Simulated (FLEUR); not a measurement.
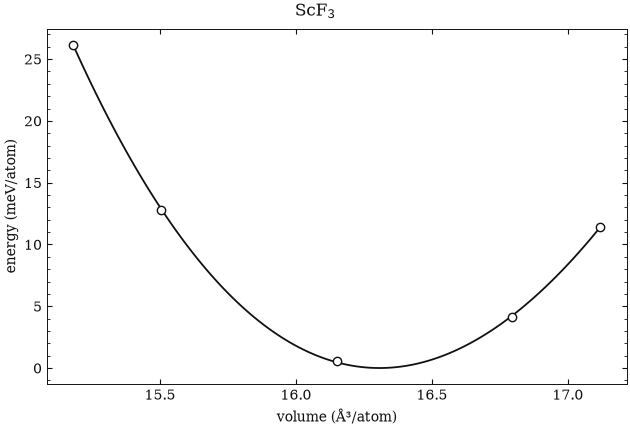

The figure shows the energy against volume for ScF₃, space group Pm-3m (No. 221).

Cell as given: a = 4.012 Å, b = 4.012 Å, c = 4.012 Å, α = 90.00°, β = 90.00°, γ = 90.00°; 4 atoms.

Computed with FLEUR MaX-R8.1 (later development tree): all-electron LAPW DFT, no spin polarisation; energies at scaled volumes of the given cell, shape and fractions fixed, counted from the fit's minimum, third-order Birch-Murnaghan fit. Level: Xalpha.

- k mesh: 7×7×7
- occupations: Fermi–Dirac
- smearing width: 0.05 eV
- potentials: all electron
- program settings: basis FLAPW, kmax 4.73 1/bohr

Question: How stiff is the solid, and where is its volume at rest?

Answer: A third-order Birch–Murnaghan fit gives V0 = 16.31 Å³/atom, B0 = 97 GPa and B′ = 3.4.
